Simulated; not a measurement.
## One crystal, many levels of theory: AlPO4 (I-4)

Wanted: a ladder of band gaps for AlPO4 (I-4), from density functionals to G0W0.

Main program and level: unnamed code; density functionals, hybrids and G0W0, plane waves, PAW.

## (1) The structure

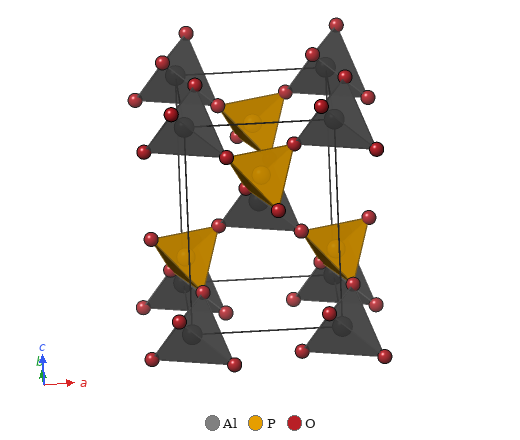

The starting structure, seen slightly off an axis (aluminium grey, phosphorus orange, oxygen red). This picture shows the conventional cell, with its axes. Some periodic images of atoms are drawn too.

The cell and positions are those that the Materials Project relaxed with its own functionals (PBE, PBE+U or r2SCAN), kept fixed.

The logs state that the PAW files were generated under PBE.

## (2) LDA on the 6×6×6 mesh

Levels along a band path and on the mesh show where this functional puts the band edges.

This step: DFT, LDA, plane waves, PAW; PAW set soft_1.

Input file input.yaml:

```yaml
crystal:
  lattice:
    - [-2.5103561541, 2.5103561541, 3.6890807833]
    - [2.5103561541, -2.5103561541, 3.6890807833]
    - [2.5103561541, 2.5103561541, -3.6890807833]
  atoms:
    - { symbol: Al, position: [0.0, 0.0, 0.0] }
    - { symbol: P, position: [0.75, 0.25, 0.5] }
    - { symbol: O, position: [0.96197863, 0.59811174, 0.82492434] }
    - { symbol: O, position: [0.86294571, 0.03802137, 0.63613311] }
    - { symbol: O, position: [0.7731874, 0.13705429, 0.17507566] }
    - { symbol: O, position: [0.40188826, 0.2268126, 0.36386689] }
kpoints:
  mp_grid: { grid: [6, 6, 6] }
  band_path:
    path:
      - [[0.0, 0.0, 0.0], [0.0, 0.0, 0.5], [0.25, 0.25, 0.25], [0.0, 0.5, 0.0], [0.0, 0.0, 0.0], [0.5, 0.5, -0.5], [0.36576422, 0.63423578, -0.36576422]]
      - [[-0.36576422, 0.36576422, 0.36576422], [0.0, 0.0, 0.0]]
      - [[0.0, 0.0, 0.5], [-0.23152845, 0.23152845, 0.5]]
      - [[0.5, 0.5, -0.23152845], [0.5, 0.5, -0.5]]
    npoints: 10
hamiltonian:
  xc: lda
  pseudopotentials: { kind: paw, paw: { folder: soft_1 }, xc_functional: pbe }
scf:
  occupations: { method: fermi_dirac, width: 0.02 }
  n_extra_bands: 6
output:
  eigenvalues: true
  write_density: true
  write_potential: true
  elf: true
  volumetric_format: npy
```

Command:

```
> dft run input.yaml --threads 2 --pin off --max-ram 73728MiB --backend cuda --events-out ev --progress --plain --runs-dir out --devices 1 --max-vram 13GiB
```

Numbers of over 12 decimals in the logs are rounded to 6 here.

Output:

```text
scf.n_extra_bands = 6 over 16 filled bands (N_el = 32.0): the run solves 22 bands
GPUs: using 1 of 1 available (devices: 1).
Engine: dft, x86_64-unknown-linux-gnu
Pseudopotentials: kind: paw
Pseudopotential: Al, paw, valence charge 3, recommended cutoff 420 eV (normal), soft_1/Al.paw
Pseudopotential: P, paw, valence charge 5, recommended cutoff 420 eV (normal), soft_1/P.paw
Pseudopotential: O, paw, valence charge 6, recommended cutoff 420 eV (normal), soft_1/O.paw
Functional definition: SPW92
  exchange = slater_x
  correlation = pw_c
device memory: the entry about to start is reckoned to put 2.0 GiB on a device that reports 74.8 GiB free (of which the cap on the GPU budget leaves the run 13.0 GiB)
GPU FFT provider: cuFFT
GPU libraries: cuBLAS 13.8.2, cuFFT 12.4.0, cuSOLVER 12.3.4
Crystal: 6 atoms, lattice volume = 92.993 Å³
Basis set: ecut = 420 eV, 1849 PW (Γ)
Bands: 22, of which v1, the nominal top of the filled ones, is band 16 counted from 1 (15 counted from 0)
Symmetry: 4 space group operations
Space group: I-4 (ITA 82), of the structure as read, at distance tolerance 4.5e-5 Å
k-points: 36 of 216 (time reversal used)
Non-local potential: Al, projectors of the file, l = 0: 2, l = 1: 2, l = 2: 1
Non-local potential: P, projectors of the file, l = 0: 2, l = 1: 2, l = 2: 1
Non-local potential: O, projectors of the file, l = 0: 2, l = 1: 2, l = 2: 1
PAW form: soft (Blöchl's): semilocal exchange-correlation on the pseudo side does not see the compensation charge
PAW frozen core: Al, regenerated for the run's functional, and the local potential with it (the file was generated under x = pbe(κ = 0.804, μ = 0.219515), c = pbe(β = 0.066725))
PAW frozen core: P, regenerated for the run's functional, and the local potential with it (the file was generated under x = pbe(κ = 0.804, μ = 0.219515), c = pbe(β = 0.066725))
PAW frozen core: O, regenerated for the run's functional, and the local potential with it (the file was generated under x = pbe(κ = 0.804, μ = 0.219515), c = pbe(β = 0.066725))
PAW one-centre angular grid: Al, 110 points (default); XC on 64 Gauss nodes
PAW one-centre angular grid: P, 110 points (default); XC on 64 Gauss nodes
PAW one-centre angular grid: O, 110 points (default); XC on 64 Gauss nodes
Initial density: superposition of atomic densities (chi_scale 0.1, normalization cell, long waves kept (reshape's long-wave potential 0.00 eV rms))
Initial wavefunctions: pseudopotential atomic-orbital guess
GPU buffer pool allocated for 46656 grid points (all kernels)
GPU transforms: local potential and band sums: pruned to the plane-wave sphere, on 36×36×36
Functional: x = slater, c = lda
SCF iter   1: F=—  HF=-3469.263891 eV  |F-HF|=—  |Δ(HF+E_count)|=         —  Δρ=1.15e-1  dr2=1.09e1  ethr=3.10e-3  ⟨swp⟩=7.5  Hψ=4922  notcnv=0
preconditioner: auto → none  [insulator: Δε(μ)=7.302 eV  Ē_g=17.793 eV  σ=0.020 eV  W_gap=1.00  n_scr=14 (ndim 8)  ℏωp=21.8 eV  f_vac=0.165  D(μ)=0.00/eV (n_scr^D=0)  ε∞_Penn≈2.5]
SCF iter   2: F=—  HF=-3466.378850 eV  |F-HF|=—  |Δ(HF+E_count)|=    2.89e0  Δρ=6.09e-2  dr2=1.57e0  ethr=3.10e-3  ⟨swp⟩=4.2  Hψ=2325  notcnv=0  defer=54
SCF iter   3: F=—  HF=-3465.913920 eV  |F-HF|=—  |Δ(HF+E_count)|=   4.65e-1  Δρ=1.77e-2  dr2=1.25e-1  ethr=3.10e-3  ⟨swp⟩=2.7  Hψ=1495  notcnv=0  defer=54
SCF iter   4: F=—  HF=-3465.889598 eV  |F-HF|=—  |Δ(HF+E_count)|=   2.43e-2  Δρ=1.77e-3  dr2=3.68e-3  ethr=3.92e-4  ⟨swp⟩=2.7  Hψ=1587  notcnv=0  defer=54
SCF iter   5: F=—  HF=-3465.888810 eV  |F-HF|=—  |Δ(HF+E_count)|=   7.88e-4  Δρ=3.97e-4  dr2=9.18e-5  ethr=1.15e-5  ⟨swp⟩=3.4  Hψ=1719  notcnv=0  defer=54
SCF iter   6: F=—  HF=-3465.888892 eV  |F-HF|=—  |Δ(HF+E_count)|=   8.27e-5  Δρ=9.35e-5  dr2=3.25e-6  ethr=2.87e-7  ⟨swp⟩=2.7  Hψ=1473  notcnv=0  defer=54
SCF iter   7: F=-3465.888894 eV  HF=-3465.888894 eV  |F-HF|=2.42e-8  |Δ(HF+E_count)|=   1.35e-6  Δρ=1.66e-5  dr2=8.52e-8  ethr=3.13e-10  ⟨swp⟩=11.5  Hψ=4383  notcnv=0
SCF 1 converged in 7 iterations: F = -3465.888894 eV  dr2 = 8.52e-8
[...]
device memory: the entry about to start is reckoned to put 1.9 GiB on a device that reports 73.0 GiB free (of which the cap on the GPU budget leaves the run 13.0 GiB)
NSCF: frozen V_eff on 94 k-points, pencils in batches of 32, up to order 100
SCF converged after 7 iterations
Free energy (F): -3465.888894 eV
Harris-Foulkes:  -3465.888894 eV  (|F-HF|=2.42e-8)
Internal energy: -3465.888894 eV  (E = F + TS)
E sigma→0 (E₀):  -3465.888894 eV
Fermi energy:    2.972441 eV
--- Per-component energies (eV) ---
  E_band       = -213.690052
  E_kinetic    = 785.367922
  E_local      = -2463.973577  (includes V_loc(G=0)·N_el)
  E_nonlocal   = 260.302678
  E_hartree    = 927.810322
  E_xc         = -393.321029
  E_vxc        = -455.595051  (∫ρ·V_xc dr)
  E_paw        = -1585.957169  (= ΣΔE_a)
  E_vpaw       = -195.403949  (= ΣTr[D̂ρ^β])
  E_aug_tail   = 0.003257  (compensation charges beyond the density's cutoff)
  E_ewald      = -996.682051
  E_core_change = 0.560754  (= ΣΔE_core)
  E_smearing   = -0.000000  (= −TS)
  E_closure    = -0.000000  (closes the sum)
  Σ components = -3465.888894   (vs F -3465.888894, Δ=0.00e0)
--- Band table (eV; the first three rows and the last of 36) ---
  k-point 0: bands = [... 12 lower, -1.5761, -0.4259, 0.1419, 0.1419, 5.7755, 8.7757, 10.3606, 10.3606, ... 2 higher]
  k-point 1: bands = [... 12 lower, -1.6399, -0.3932, 0.0606, 0.0851, 6.3165, 9.0692, 9.7161, 10.2144, ... 2 higher]
  k-point 2: bands = [... 12 lower, -1.5870, -0.3740, -0.1004, -0.0463, 7.5790, 9.3266, 9.6447, 10.1415, ... 2 higher]
  k-point 35: bands = [... 12 lower, -1.9527, -0.7282, -0.1292, -0.1292, 8.4412, 8.9465, 10.1059, 10.1059, ... 2 higher]
```

The job ended after 10 s (1 × NVIDIA H100 80GB HBM3 (shared by 6 runs) with 2 threads of AMD EPYC 7R13 (Zen 3), shared host; peak memory 0.9 GiB; 2.7 s of CPU time).

This step gave:

```yaml
filled_bands: 16
gap: 5.634 eV
valence_top_at: Γ
conduction_bottom_at: Γ
least_direct_gap: 5.634 eV
```

Over mesh and path the gap is 5.634 eV, direct, at k = Γ.

## (3) HSE06 on the 4×4×4 mesh

HSE06 mixes in a quarter of exact exchange at short range.

This step: DFT, HSE06, plane waves, PAW; PAW set soft_1.

Input file input.yaml:

```yaml
crystal:
  lattice:
    - [-2.5103561541, 2.5103561541, 3.6890807833]
    - [2.5103561541, -2.5103561541, 3.6890807833]
    - [2.5103561541, 2.5103561541, -3.6890807833]
  atoms:
    - { symbol: Al, position: [0.0, 0.0, 0.0] }
    - { symbol: P, position: [0.75, 0.25, 0.5] }
    - { symbol: O, position: [0.96197863, 0.59811174, 0.82492434] }
    - { symbol: O, position: [0.86294571, 0.03802137, 0.63613311] }
    - { symbol: O, position: [0.7731874, 0.13705429, 0.17507566] }
    - { symbol: O, position: [0.40188826, 0.2268126, 0.36386689] }
kpoints:
  mp_grid: { grid: [4, 4, 4] }
  band_path:
    path:
      - [0.0, 0.0, 0.0]
      - [0.0, 0.0, 0.5]
      - [0.25, 0.25, 0.25]
      - [0.0, 0.5, 0.0]
      - [0.5, 0.5, -0.5]
      - [0.36576422, 0.63423578, -0.36576422]
      - [-0.36576422, 0.36576422, 0.36576422]
      - [-0.23152845, 0.23152845, 0.5]
    npoints: 1
hamiltonian:
  xc: hse06
  pseudopotentials: { kind: paw, paw: { folder: soft_1 } }
scf:
  occupations: { method: fixed }
  n_extra_bands: 6
output:
  eigenvalues: true
```

Output:

```text
[...]
GPUs: using 1 of 1 available (devices: 1).
[...]
davidson cushion auto → on  (no smearing: the cushion is to keep the highest requested band from converging to the state above it; pin scf.eigensolver.cushion to override)
[...]
GPU FFT provider: cuFFT
GPU libraries: cuBLAS 13.8.2, cuFFT 12.4.0, cuSOLVER 12.3.4
Crystal: 6 atoms, lattice volume = 92.993 Å³
Basis set: ecut = 420 eV, 1849 PW (Γ)
Bands: 22, of which v1, the nominal top of the filled ones, is band 16 counted from 1 (15 counted from 0)
Symmetry: 4 space group operations
[...]
k-points: 14 of 64 (time reversal used)
[...]
GPU buffer pool allocated for 46656 grid points (all kernels)
[...]
SCF iter   1: F=—  HF=-3572.249409 eV  |F-HF|=—  |Δ(HF+E_count)|=         —  Δρ=1.25e-1  dr2=1.27e1  ethr=1.00e-1  ⟨swp⟩=5.4  Hψ=1132  notcnv=0
[...]
NSCF: frozen V_eff on 8 k-points
hybrid SCF converged: 2 outer / 8 inner (+4 warm-up), last move |dexx| = 2.11e-7 eV, tail = 8.76e-8 eV
Stability not checked: this state was not tested for a lower state beside it, because the functional holds exact exchange (a hybrid, or Hartree-Fock), whose exchange loop this test does not read (fock_operator; see scf.lower_state_search)
Free energy (F): -3569.434480 eV
Frozen-core exchange: fock
[...]
Internal energy: -3569.434480 eV  (E = F + TS)
E sigma→0 (E₀):  -3569.434480 eV
Fermi energy:    -0.858630 eV
[...]
--- Band table (eV; the first three rows and the last of 14) ---
  k-point 0: bands = [... 12 lower, -2.5992, -1.4632, -0.8586, -0.8586, 6.7668, 9.9975, 11.7191, 11.7191, ... 2 higher]
  k-point 1: bands = [... 12 lower, -2.6939, -1.4023, -1.0297, -0.9816, 7.9229, 10.5565, 10.8445, 11.3601, ... 2 higher]
  k-point 2: bands = [... 12 lower, -2.5211, -1.4330, -1.1647, -1.1545, 9.6447, 10.3244, 11.2428, 11.3327, ... 2 higher]
  k-point 13: bands = [... 12 lower, -3.0600, -1.7760, -1.1365, -1.1365, 9.5210, 10.0785, 11.3524, 11.3524, ... 2 higher]
```

The job ended after 17 s (1 × NVIDIA H100 80GB HBM3 (shared by 6 runs) with 2 threads; peak memory 1.2 GiB).

This step gave:

```
gap                     : 7.625 eV
valence top at          : Γ
conduction bottom at    : Γ
least direct gap        : 7.625 eV
exact-exchange fraction : 0.25
```

Over mesh and listed points the gap is 7.625 eV, direct, at k = Γ. HSE06 against LDA: 7.625 − 5.634 = +1.991 eV. The runs also differ in mesh (6×6×6 and 4×4×4), so how much of this comes from the functional alone is not known.

## (4) PBE0 on the 4×4×4 mesh

PBE0 mixes in a quarter of exact exchange at all distances.

This step: DFT, PBE0, plane waves, PAW; PAW set soft_1.

Changes to input.yaml since step 3:

```diff
@@ -26,3 +26,3 @@
 hamiltonian:
-  xc: hse06
+  xc: pbe0
   pseudopotentials: { kind: paw, paw: { folder: soft_1 } }
```

Output:

```text
[...]
GPUs: using 1 of 1 available (devices: 1).
[...]
GPU FFT provider: cuFFT
GPU libraries: cuBLAS 13.8.2, cuFFT 12.4.0, cuSOLVER 12.3.4
Crystal: 6 atoms, lattice volume = 92.993 Å³
Basis set: ecut = 420 eV, 1849 PW (Γ)
Bands: 22, of which v1, the nominal top of the filled ones, is band 16 counted from 1 (15 counted from 0)
Symmetry: 4 space group operations
[...]
k-points: 14 of 64 (time reversal used)
[...]
Fermi energy:    -1.265821 eV
[...]
--- Band table (eV; the first three rows and the last of 14) ---
  k-point 0: bands = [... 12 lower, -3.0075, -1.8736, -1.2658, -1.2658, 7.1293, 10.3748, 12.1048, 12.1048, ... 2 higher]
  k-point 1: bands = [... 12 lower, -3.1055, -1.8115, -1.4377, -1.3891, 8.2917, 10.9354, 11.2233, 11.7397, ... 2 higher]
  k-point 2: bands = [... 12 lower, -2.9334, -1.8437, -1.5725, -1.5616, 10.0150, 10.7017, 11.6241, 11.7129, ... 2 higher]
  k-point 13: bands = [... 12 lower, -3.4755, -2.1879, -1.5445, -1.5445, 9.8923, 10.4554, 11.7362, 11.7362, ... 2 higher]
[key lines of the parts left out:]
Free energy (F): -3570.132084 eV
```

It took 18 s on 1 × NVIDIA H100 80GB HBM3 (shared by 6 runs) with 2 threads; peak memory 1.2 GiB; 23 s of CPU time.

This step gave:

* gap: 8.395 eV
* valence top at: Γ
* conduction bottom at: Γ
* least direct gap: 8.395 eV
* exact-exchange fraction: 0.25

Over mesh and listed points the gap is 8.395 eV, direct, at k = Γ. PBE0 against HSE06: 8.395 − 7.625 = +0.770 eV, with the same mesh, files and cutoff, and both edges at the same k points.

## (5) G0W0@LDA, 6×6×6 mesh, 736 empty bands, screening to 230 eV, PAW set soft_1 files

G0W0 replaces the xc potential by a self-energy built once from the orbitals of the start. Levels are corrected in the window of bands that the input names, at points of the mesh.

This step: G0W0 on LDA, plane waves, PAW; PAW set soft_1.

Input file input.yaml:

```yaml
crystal:
  lattice:
    - [-2.5103561541, 2.5103561541, 3.6890807833]
    - [2.5103561541, -2.5103561541, 3.6890807833]
    - [2.5103561541, 2.5103561541, -3.6890807833]
  atoms:
    - { symbol: Al, position: [0.0, 0.0, 0.0] }
    - { symbol: P, position: [0.75, 0.25, 0.5] }
    - { symbol: O, position: [0.96197863, 0.59811174, 0.82492434] }
    - { symbol: O, position: [0.86294571, 0.03802137, 0.63613311] }
    - { symbol: O, position: [0.7731874, 0.13705429, 0.17507566] }
    - { symbol: O, position: [0.40188826, 0.2268126, 0.36386689] }
kpoints:
  mp_grid: { grid: [6, 6, 6] }
hamiltonian:
  xc: lda
  pseudopotentials: { kind: paw, paw: { folder: soft_1 }, xc_functional: pbe }
scf:
  occupations: { method: fixed }
gw:
  n_empty_bands: 736
  ecut_chi: 230.0
  qp_bands: [v2, c2]
  qp_kpoints: band_edges
  screening: { model: contour_deformation }
```

Output:

```text
GPUs: using 1 of 1 available (devices: 1).
[...]
GPU FFT provider: cuFFT
GPU libraries: cuBLAS 13.8.2, cuFFT 12.4.0, cuSOLVER 12.3.4
Crystal: 6 atoms, lattice volume = 92.993 Å³
Basis set: ecut = 420 eV, 1849 PW (Γ)
Bands: 22, of which v1, the nominal top of the filled ones, is band 16 counted from 1 (15 counted from 0)
Symmetry: 4 space group operations
[...]
k-points: 36 of 216 (time reversal used)
[...]
1    18      9.0692    -6.4223    -3.9784   -12.3637  0.8602    11.0573    11.0322  root
[...]
35    15     -0.1291   -26.3785     3.7777   -20.5734  0.8018    -2.1939    -2.1566  root
    35    16     -0.1291   -26.3785     3.7777   -20.5734  0.8018    -2.1939    -2.1566  root
    35    17      8.4413    -5.4883    -3.2439   -10.2645  0.8698     9.9879     9.9736  root
    35    18      8.9465    -7.6260    -3.4313   -12.8334  0.8565    10.7431    10.7226  root
[key lines of the parts left out:]
SCF converged after 7 iterations
Free energy (F): -3465.888894 eV
Fermi energy:    0.141894 eV
```

It took 16 min on 1 × NVIDIA H100 80GB HBM3 (shared by 6 runs) with 2 threads; peak memory 5.7 GiB.

Numbers from this step:

```
bands summed                                    : 752
RPA ε∞ on this mesh (eigenvalues)               : 2.083, 2.083, 2.092
plane waves in the screening matrix             : 741
G0W0 gap over the corrected points              : 9.044 eV
k of the valence top                            : 0, 0, 0
k of the conduction bottom                      : 0, 0, 0
starting gap on the mesh                        : 5.634 eV
Z at the valence top                            : 0.8025
Z at the conduction bottom                      : 0.8766
least direct G0W0 gap over the corrected points : 9.044 eV
```

Over all 36 irreducible mesh points the G0W0 gap is 9.044 eV, direct, at k = Γ. The LDA gap of this run on the mesh is 5.634 eV. The two states that bound the G0W0 gap lie that far apart at the start, so the correction of the gap is 9.044 − 5.634 = +3.410 eV.

(Continued in part 2 of 2.)

[Paths, hosts, dates, memory and timing lines, banners, echoed tables and standing remarks are left out of the program output.]

[Logs are printed without paths, hosts, clocks, repeated set-up lines and the standing remarks that a program may print on its own settings, such as how far it seeks lower states.]

[Runs of the session that timed out or met a known fault of the program may be left out.]

[Cells called generated may have been cut or substituted from an entry of the Crystallography Open Database or the Materials Project.]

[Hosts, paths, dates, database ids (printed as entryN), source tags and the programs' standing remarks are cut or masked in the printed files.]

[Where an RPA ε∞ is given, it is that of the G0W0 mesh and is not shown converged in it. Names of k-points follow the symmetry that the program found, which can be lower than the space group named. Band edges on a path are those of the sampled points; other points can move an edge, and change direct to indirect where valleys lie close.]

[Hybrid gaps are those of their k-mesh and are not shown converged in it.]
